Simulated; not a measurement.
**KNi2S2 (I4/mmm): phonons up a ladder of methods**

Which level is worth its cost for the vibrations of KNi2S2 (I4/mmm)?

Method: DFT PBEsol, scalar-relativistic, plane waves, PAW; PAW set soft_1, in the first sound run; inputs show where later runs differ.

**1. Starting point**

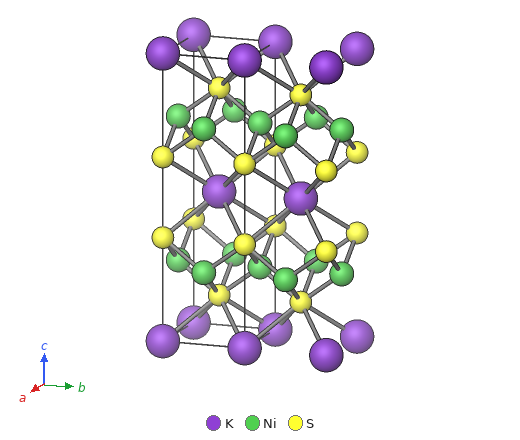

The starting structure, seen from a free direction (potassium purple, nickel green, sulfur yellow). 1×2×1 cells are drawn. This picture shows the conventional cell, with its axes. Some periodic images of atoms are drawn too.

**2. Rough relaxation**

The start is far from rest, so a relaxation with loose tolerances brings it close first.

input.yaml reads:

```yaml
crystal:
  lattice:
    - [-1.8955, 1.8955, 6.4145]
    - [1.8955, -1.8955, 6.4145]
    - [1.8955, 1.8955, -6.4145]
  atoms:
    - { symbol: K, position: [0.0, 0.0, 0.0] }
    - { symbol: Ni, position: [0.75, 0.25, 0.5], spin: 1.03 }
    - { symbol: Ni, position: [0.25, 0.75, 0.5], spin: 1.03 }
    - { symbol: S, position: [0.36, 0.36, 0.0], spin: 0.2 }
    - { symbol: S, position: [0.64, 0.64, 0.0], spin: 0.2 }
kpoints:
  mp_grid: { grid: [8, 8, 8] }
hamiltonian:
  xc: pbesol
  pseudopotentials: { kind: paw, paw: { folder: soft_1 }, xc_functional: pbe }
scf:
  occupations: { method: gaussian, width: 0.1 }
output:
  forces: true
  stress: true
  eigenvalues: true
  populations: true
magnetization:
  spin_polarized: true
relax:
  adjacent_minimum: "off"
  f_tol: 0.05
  max_steps: 80
  cell: { stress_tol: 0.5 }
```

Launch:

```
dft run input.yaml --threads 16 --pin off --max-ram 61440MiB --backend cuda --events-out ev --progress --plain --runs-dir out --max-vram 78GiB
```

Numbers of over 12 decimals in the logs are rounded to 6 here.

What it wrote:

```text
The last accepted step is kept in <dir> (removed where the run ends without a failure and the disk answers)
[...]
- { symbol: S, position: [0.347887, 0.347887, 0] }
    - { symbol: S, position: [0.652113, 0.652113, 0] }
--- Löwdin populations: 5 sites ---
  site symbol       q [e]    m [muB]
     0      K      8.2986    -0.0000
     1     Ni     17.4834    -0.0000
     2     Ni     17.4834    -0.0000
     3      S      6.5007    -0.0000
     4      S      6.5007    -0.0000
  spilling = 0.012861 (of n_electrons = 57.000000)
[key lines of the parts left out:]
SCF converged after 9 iterations
Magnetization: -0.0000 μB (28.5000 up, 28.5000 down)
Free energy (F): -14899.100921 eV
Fermi energy:    9.994181 eV
P = ⅓ Tr σ = 0.1650 GPa (1.650 kbar)
```

Elapsed: 8.5 s, on 1 × NVIDIA GB200 with 16 threads of Arm Neoverse V2, shared host; peak memory 1.1 GiB.

Relaxation path:

| step | energy less that of the first step (eV) | largest force component (eV/Å) | pressure (GPa) | volume (Å³) |
| --- | --- | --- | --- | --- |
| 1 | 0.0000 | 1.5408 | -7.35 | 92.19 |
| 2 | -0.2514 | 0.8742 | -4.57 | 90.15 |
| 3 | -0.3771 | 0.1102 | 0.46 | 86.06 |
| 4 | -0.4053 | 0.0417 | 0.49 | 85.79 |
| 5 | -0.4254 | 0.0920 | -0.17 | 85.59 |
| 6 | -0.4261 | 0.0435 | 0.16 | 85.85 |
| 7 | -0.4244 | 0.0436 | 0.16 | 85.85 |

The log counts 1 steps on a newly chosen plane-wave basis, not all of them marked here; energy and pressure can jump at such steps.

The run keeps the 16 symmetry operations that it works with, so distortions that break them were not tested.

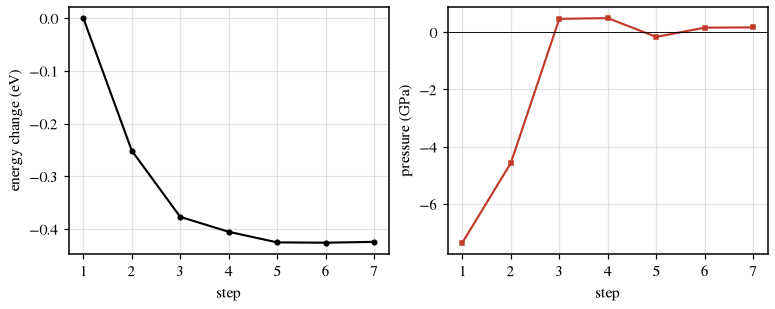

Energy and pressure along the relaxation.

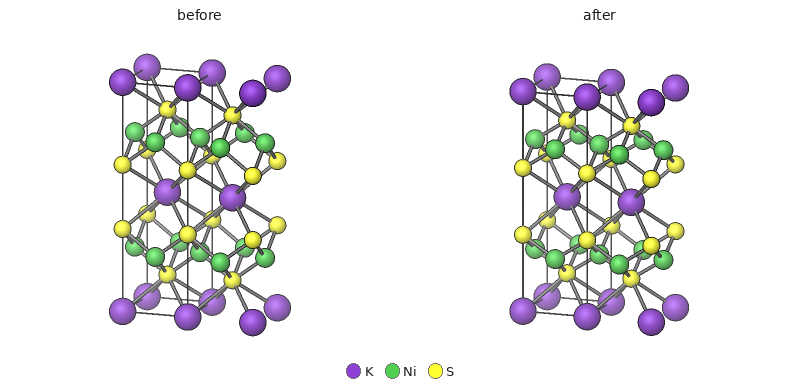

Before and after, at one scale.

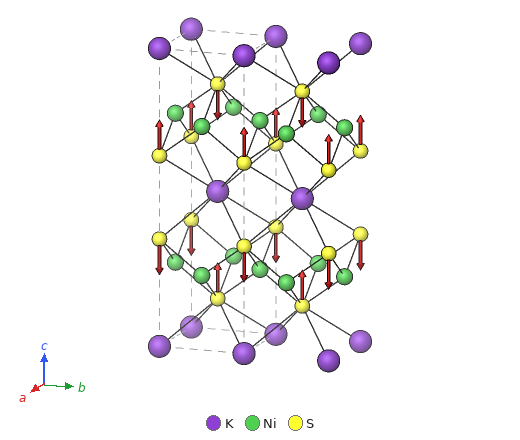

Displacements in the relaxation, exaggerated, measured against the changing cell; the longest in the cell stands for 0.15 Å. 1×2×1 conventional cells are drawn. Some periodic images of atoms are drawn too.

| conventional cell, symmetrised | before | after | change |
| --- | --- | --- | --- |
| a (Å) | 3.791 | 3.737 | -1.4 % |
| b (Å) | 3.791 | 3.737 | -1.4 % |
| c (Å) | 12.829 | 12.295 | -4.2 % |
| volume (Å³/atom) | 18.44 | 17.17 | -6.9 % |

The atoms that moved most (Å, as changes of fractional coordinates times the final cell):

| atom | dx | dy | dz | length |
| --- | --- | --- | --- | --- |
| S4 | 0.000 | 0.000 | -0.149 | 0.149 |
| S5 | 0.000 | 0.000 | 0.149 | 0.149 |

This step gave:

```
pressure          : 0.1650 GPa
volume per atom   : 17.17 Å³
gap on the k-mesh : 0 eV
```

In this step the volume went from 18.44 to 17.17 Å³/atom.

**3. Relaxation**

The cell and atoms are relaxed, since residual forces and stress would shift the frequencies.

input.yaml reads:

```yaml
crystal:
  lattice:
    - [-1.8685471484, 1.8685471484, 6.1472983379]
    - [1.8685471484, -1.8685471484, 6.1472983379]
    - [1.8685471484, 1.8685471484, -6.1472983379]
  atoms:
    - { symbol: K, position: [0.0, 0.0, 0.0] }
    - { symbol: Ni, position: [0.75, 0.25, 0.5] }
    - { symbol: Ni, position: [0.25, 0.75, 0.5] }
    - { symbol: S, position: [0.347886586, 0.347886586, 0.0] }
    - { symbol: S, position: [0.652113414, 0.652113414, 0.0] }
kpoints:
  mp_grid: { grid: [14, 14, 14] }
hamiltonian:
  xc: pbesol
  pseudopotentials: { kind: paw, paw: { folder: soft_1 }, xc_functional: pbe }
scf:
  occupations: { method: gaussian, width: 0.1 }
output:
  forces: true
  stress: true
  eigenvalues: true
relax:
  adjacent_minimum: "off"
  f_tol: 0.005
  max_steps: 80
  cell: { stress_tol: 0.05 }
```

What it wrote:

```text
[...]
Crystal: 5 atoms, lattice volume = 85.852 Å³
Basis set: ecut = 420 eV, 1657 PW (Γ), FFT grids on a1+a3, a2+a3, a3, exchange–correlation on 50×50×90 points (8 copies of the dense FFT grid, shifted against one another)
Bands: 35, of which v1, the nominal top of the filled ones, is band 29 counted from 1 (28 counted from 0)
Symmetry: 16 space group operations
[...]
cell:  # Å, volume = 85.8455 Å³
    - [-1.869770, 1.869770, 6.138773]
    - [1.869770, -1.869770, 6.138773]
    - [1.869770, 1.869770, -6.138773]
  atoms:
    - { symbol: K, position: [0, 0, 0] }
    - { symbol: Ni, position: [0.750000, 0.25, 0.500000] }
    - { symbol: Ni, position: [0.25, 0.750000, 0.500000] }
    - { symbol: S, position: [0.348163, 0.348163, 0] }
    - { symbol: S, position: [0.651837, 0.651837, 0] }
[key lines of the parts left out:]
SCF converged after 6 iterations
Free energy (F): -14899.099740 eV
Fermi energy:    9.999150 eV
P = ⅓ Tr σ = 0.0046 GPa (0.046 kbar)
```

Run time: 5.7 s. Hardware: 1 × NVIDIA GB200 with 16 threads; peak memory 1.1 GiB.

Relaxation path:

| step | energy less that of the first step (eV) | largest force component (eV/Å) | pressure (GPa) | volume (Å³) |
| --- | --- | --- | --- | --- |
| 1 | 0.0000 | 0.0405 | 0.16 | 85.85 |
| 2 | -0.0001 | 0.0187 | 0.10 | 85.82 |
| 3 | -0.0002 | 0.0004 | 0.01 | 85.85 |
| 4* | -0.0002 | 0.0004 | 0.00 | 85.85 |

Relaxation steps marked * repeat the geometry before them on a plane-wave basis chosen anew for their cell, so energy and pressure can jump there.

The run keeps the 16 symmetry operations that it works with, so distortions that break them were not tested.

| conventional cell, symmetrised | before | after | change |
| --- | --- | --- | --- |
| a (Å) | 3.737 | 3.740 | +0.1 % |
| b (Å) | 3.737 | 3.740 | +0.1 % |
| c (Å) | 12.295 | 12.278 | -0.1 % |
| volume (Å³/atom) | 17.17 | 17.17 | -0.0 % |

Numbers from this step:

| Item | Value |
| --- | --- |
| pressure | 0.004587 GPa |

In this step the volume went from 17.17 to 17.17 Å³/atom.

**4. Tight relaxation**

Phonons need a cell at rest on their own settings, so the relaxation is repeated with tight tolerances on forces and stress on the k mesh and occupations of the first response run.

input.yaml reads:

```yaml
crystal:
  lattice:
    - [-1.8697697216, 1.8697697216, 6.1387726362]
    - [1.8697697216, -1.8697697216, 6.1387726362]
    - [1.8697697216, 1.8697697216, -6.1387726362]
  atoms:
    - { symbol: K, position: [0.0, 0.0, 0.0] }
    - { symbol: Ni, position: [0.75, 0.25, 0.5] }
    - { symbol: Ni, position: [0.25, 0.75, 0.5] }
    - { symbol: S, position: [0.3481627168, 0.3481627168, 0.0] }
    - { symbol: S, position: [0.6518372832, 0.6518372832, 0.0] }
kpoints:
  mp_grid: { grid: [16, 16, 16] }
hamiltonian:
  xc: pbesol
  pseudopotentials: { kind: paw, paw: { folder: soft_1 }, xc_functional: pbe }
scf:
  occupations: { method: methfessel_paxton, width: 0.2 }
output:
  forces: true
  stress: true
  eigenvalues: true
relax:
  adjacent_minimum: "off"
  f_tol: 0.001
  max_steps: 60
  cell: { stress_tol: 0.01 }
```

What it wrote:

```text
[...]
Crystal: 5 atoms, lattice volume = 85.846 Å³
Basis set: ecut = 420 eV, 1649 PW (Γ), FFT grids on a1+a3, a2+a3, a3, exchange–correlation on 50×50×90 points (8 copies of the dense FFT grid, shifted against one another)
Bands: 35, of which v1, the nominal top of the filled ones, is band 29 counted from 1 (28 counted from 0)
Symmetry: 16 space group operations
[...]
--- Relaxed structure (3 steps of the walk, 3 accepted, 1 SCFs on fresh bases) ---
[...]
cell:  # Å, volume = 85.8204 Å³
    - [-1.870666, 1.870666, 6.131097]
    - [1.870666, -1.870666, 6.131097]
    - [1.870666, 1.870666, -6.131097]
  atoms:
    - { symbol: K, position: [0, 0, 0] }
    - { symbol: Ni, position: [0.75, 0.25, 0.5] }
    - { symbol: Ni, position: [0.25, 0.75, 0.5] }
    - { symbol: S, position: [0.348084, 0.348084, 0] }
    - { symbol: S, position: [0.651916, 0.651916, 0] }
[key lines of the parts left out:]
SCF converged after 10 iterations
Free energy (F): -14899.085963 eV
Fermi energy:    10.004557 eV
P = ⅓ Tr σ = 0.0022 GPa (0.022 kbar)
```

Elapsed: 7.7 s, on 1 × NVIDIA GB200 with 16 threads; peak memory 1.2 GiB.

Step by step:

| step | energy less that of the first step (eV) | largest force component (eV/Å) | pressure (GPa) | volume (Å³) |
| --- | --- | --- | --- | --- |
| 1 | 0.0000 | 0.0129 | -0.04 | 85.85 |
| 2 | 0.0000 | 0.0077 | -0.02 | 85.84 |
| 3 | 0.0000 | 0.0001 | 0.00 | 85.82 |
| 4* | 0.0000 | 0.0001 | 0.00 | 85.82 |

Relaxation steps marked * repeat the geometry before them on a plane-wave basis chosen anew for their cell, so energy and pressure can jump there.

Forces are held to the 16 operations that the run works with; a distortion that breaks them can't arise in this run.

| conventional cell, symmetrised | before | after | change |
| --- | --- | --- | --- |
| a (Å) | 3.740 | 3.741 | +0.0 % |
| b (Å) | 3.740 | 3.741 | +0.0 % |
| c (Å) | 12.278 | 12.262 | -0.1 % |
| volume (Å³/atom) | 17.17 | 17.16 | -0.0 % |

This step gave:

```yaml
pressure: 0.002247 GPa
volume_per_atom: 17.16 Å³
```

The largest force component left is 0.12 meV/Å and the pressure is 0.002 GPa, within the tolerances set. The cell now holds 17.16 Å³/atom.

**5. Phonons at this level, level PBEsol, PAW; PAW set soft 1**

Phonons at the base level, against which the other rungs are read.

input.yaml, the sections that differ from step 4:

```yaml
crystal:
  lattice:
    - [-1.8706658599, 1.8706658599, 6.1310969222]
    - [1.8706658599, -1.8706658599, 6.1310969222]
    - [1.8706658599, 1.8706658599, -6.1310969222]
  atoms:
    - { symbol: K, position: [0.0, 0.0, 0.0] }
    - { symbol: Ni, position: [0.75, 0.25, 0.5] }
    - { symbol: Ni, position: [0.25, 0.75, 0.5] }
    - { symbol: S, position: [0.3480838478, 0.3480838478, 0.0] }
    - { symbol: S, position: [0.6519161522, 0.6519161522, 0.0] }
output:
  eigenvalues: true
phonons:
  method: dfpt
# kpoints, hamiltonian, scf: as in step 4
# relax: removed
```

What it wrote:

```text
zone centre: on kpoints.mp_grid the ground state, and the responses unless they are solved on pairs of k-points, stand on 621 of the mesh's 4096 k-points, reduced under 4 symmetry operations, with k and −k counted as one. Each operation leaves every solved displacement unchanged or reverses it
[...]
GPU FFT provider: cuFFT
GPU libraries: cuBLAS 13.8.1, cuFFT 12.4.0, cuSOLVER 12.3.2
[...]
Crystal: 5 atoms, lattice volume = 85.820 Å³
Basis set: ecut = 420 eV, 1649 PW (Γ), exchange–correlation on 90×90×90 points (8 copies of the dense FFT grid, shifted against one another)
Bands: 35, of which v1, the nominal top of the filled ones, is band 29 counted from 1 (28 counted from 0)
Symmetry: 16 space group operations
k-points: 621 of 4096 (irreducible under 4 space group operations, time reversal used)
[...]
GPU buffer pool allocated for 91125 grid points (all kernels)
GPU transforms: local potential and band sums: pruned to the plane-wave sphere, on 45×45×45
[...]
SCF iter   1: F=—  HF=-14901.036702 eV  |F-HF|=—  |Δ(HF+E_count)|=         —  Δρ=1.25e-1  dr2=1.21e1  ethr=3.10e-3  ⟨swp⟩=7.3  Hψ=97376  notcnv=0
[...]
SCF iter  15: F=-14899.085963 eV  HF=-14899.085963 eV  |F-HF|=0.00e0  |Δ(HF+E_count)|=  1.27e-11  S|Δr|=    0.00e0  Δρ=3.02e-8  dr2=1.08e-12  ethr=1.00e-12  ⟨swp⟩=14.0  Hψ=124045  notcnv=0
the search or the solves at the SCF's close seem to have found levels that the self-consistency loop had missed (the run counts 2). By its estimate they hold under 1e-12 electrons; where the run keeps them, the occupations were computed again with them
SCF 1 converged in 15 iterations: F = -14899.085963 eV  dr2 = 1.08e-12
[...]
NSCF: frozen V_eff on 349 k-points, pencils in batches of 32, up to order 140
[...]
NSCF: frozen V_eff on 349 k-points
[...]
DFPT response loops at q = (0, 0, 0) (fractional): preconditioner auto → Kerker (q_TF=auto, 2.548 Å⁻¹) (partly filled bands, converged f_vac=0.027); β = 1.00, the filter's whole step (`scf.mixing.beta` (0.50) is not read by the response loops under this deck's `scf.mixing.preconditioner`; to damp them name `kerker` or `kerker_dos`, under which they read `scf.mixing.beta`, and type it under 1.00, their step now; both keys bind the ground state too); Anderson in place of MSR1; while a model of the screening serves, it and β = 1 on shorter waves in the place of filter and β
SCF converged after 15 iterations
[...]
Free energy (F): -14899.085963 eV
[...]
Internal energy: -14899.085032 eV  (E = F + TS)
E sigma→0 (E₀):  -14899.085730 eV
Entropy (-TS):   -0.000932 eV (-0.186 meV/atom)
Fermi energy:    10.004557 eV
[...]
--- Band table (eV; the first three rows and the last of 621) ---
  k-point 0: bands = [... 25 lower, 8.8982, 9.3986, 10.8511, 10.8767, 10.8767, 12.1101, 13.2344, 13.8188, ... 2 higher]
  k-point 1: bands = [... 25 lower, 8.8038, 9.4468, 10.7038, 10.7316, 10.8218, 12.4250, 13.4671, 13.9950, ... 2 higher]
  k-point 2: bands = [... 25 lower, 8.6108, 9.5151, 10.4052, 10.4306, 10.7111, 13.0683, 14.0363, 14.5019, ... 2 higher]
  k-point 620: bands = [... 25 lower, 8.9269, 9.3986, 9.4425, 10.9167, 10.9167, 12.9947, 13.1614, 13.8387, ... 2 higher]
--- Phonons (Γ-DFPT): 6 representative perturbations + reference (Σ response iterations 35) ---
  ASR residual: 1.740e-5 → 0.000e0 eV/Å²; symmetrization residual: 1.591e-10 eV/Å²
  ASR residual per site (eV/Å²): 1.74e-5 8.05e-6 8.05e-6 6.05e-6 6.05e-6
  Γ frequencies (cm⁻¹): 0.00 0.00 0.00 86.15 86.15 111.95 111.95 123.80 140.66 290.37 290.37 295.60 295.89 295.89 315.98
  non-analytic LO–TO correction: not included (Born effective charges unavailable; polar crystals: no LO–TO splitting at Γ)
```

Run time: 19 s. Hardware: 1 × NVIDIA GB200 with 16 threads; peak memory 6.5 GiB.

Reading the cycles: dr2 is the Hartree energy of the density residual (eV), the measure of convergence; HF is the Harris–Foulkes estimate of the energy, which meets the free energy F at convergence.

Numbers from this step:

```
sum-rule residual before enforcement                    : 1.74e-5 eV/Å²
point group                                             : 4/mmm
highest optical mode at the zone centre (no LO-TO term) : 316.0 cm⁻¹
lowest optical zone-centre mode                         : 86.15 cm⁻¹
```

Patterns of degenerate modes are one choice out of their space. Modes at Γ, with each element's share of the kinetic energy:

| mode | frequency (cm⁻¹) | symmetry | K % | Ni % | S % |
| --- | --- | --- | --- | --- | --- |
| 1 | 0.0 | acoustic | 18 | 53 | 29 |
| 2 | 0.0 | acoustic | 18 | 53 | 29 |
| 3 | 0.0 | acoustic | 18 | 53 | 29 |
| 4 | 86.2 | Eg | 0 | 68 | 32 |
| 5 | 86.2 | Eg | 0 | 68 | 32 |
| 6 | 112.0 | Eu | 82 | 15 | 3 |
| 7 | 112.0 | Eu | 82 | 15 | 3 |
| 8 | 123.8 | B1g | 0 | 100 | 0 |
| 9 | 140.7 | A2u | 82 | 13 | 5 |
| 10 | 290.4 | Eg | 0 | 32 | 68 |
| 11 | 290.4 | Eg | 0 | 32 | 68 |
| 12 | 295.6 | A2u | 0 | 34 | 66 |
| 13 | 295.9 | Eu | 1 | 31 | 68 |
| 14 | 295.9 | Eu | 1 | 31 | 68 |
| 15 | 316.0 | A1g | 0 | 0 | 100 |

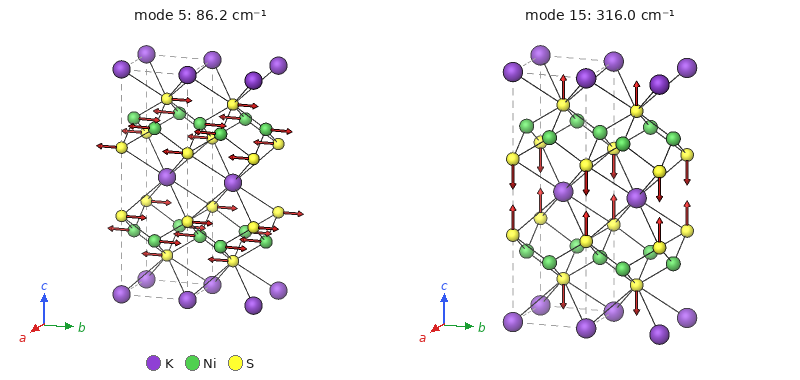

Displacement patterns of modes 5 and 15 at Γ; arrows are exaggerated. 1×2×1 conventional cells are drawn. Some periodic images of atoms are drawn too.

Acoustic zeros apart, the lowest mode solved is real, 86.2 cm⁻¹.

**6. Relaxation at the next level**

LDA is the simplest rung. It overbinds, so a smaller cell is to be expected. The cell is relaxed at this level first, starting from the base cell; the level goes from PBEsol, PAW; PAW set soft_1 to LDA, PAW; PAW set soft_1.

This step: DFT LDA, scalar-relativistic, plane waves, PAW; PAW set soft_1.

Changes to input.yaml since step 5:

```diff
@@ -14,3 +14,3 @@
 hamiltonian:
-  xc: pbesol
+  xc: lda
   pseudopotentials: { kind: paw, paw: { folder: soft_1 }, xc_functional: pbe }
@@ -19,4 +19,9 @@
 output:
+  forces: true
+  stress: true
   eigenvalues: true
-phonons:
-  method: dfpt
+relax:
+  adjacent_minimum: "off"
+  f_tol: 0.001
+  max_steps: 60
+  cell: { stress_tol: 0.01 }
```

What it wrote:

```text
[...]
Crystal: 5 atoms, lattice volume = 85.820 Å³
Basis set: ecut = 420 eV, 1649 PW (Γ), FFT grids on a1+a3, a2+a3, a3
Bands: 35, of which v1, the nominal top of the filled ones, is band 29 counted from 1 (28 counted from 0)
Symmetry: 16 space group operations
[...]
k-points: 349 of 4096
[...]
--- Relaxed structure (6 steps of the walk, 6 accepted, 2 SCFs on fresh bases) ---
[...]
cell:  # Å, volume = 81.8134 Å³
    - [-1.847157, 1.847157, 5.994553]
    - [1.847157, -1.847157, 5.994553]
    - [1.847157, 1.847157, -5.994553]
  atoms:
    - { symbol: K, position: [0, 0, 0] }
    - { symbol: Ni, position: [0.75, 0.25, 0.5] }
    - { symbol: Ni, position: [0.25, 0.75, 0.5] }
    - { symbol: S, position: [0.349844, 0.349844, 0] }
    - { symbol: S, position: [0.650156, 0.650156, 0] }
[key lines of the parts left out:]
SCF converged after 10 iterations
Free energy (F): -14785.629597 eV
Fermi energy:    10.450913 eV
P = ⅓ Tr σ = -0.0023 GPa (-0.023 kbar)
```

Elapsed: 13 s, on 1 × NVIDIA GB200 with 16 threads; peak memory 1.2 GiB; 83 s of CPU time.

[end of part 1 of 2]

[Logs are printed without paths, hosts, clocks, repeated set-up lines and the standing remarks that a program may print on its own settings, such as how far it seeks lower states.]

[Hosts, paths, dates, database ids (printed as entryN), source tags and the programs' standing remarks are cut or masked in the printed files.]
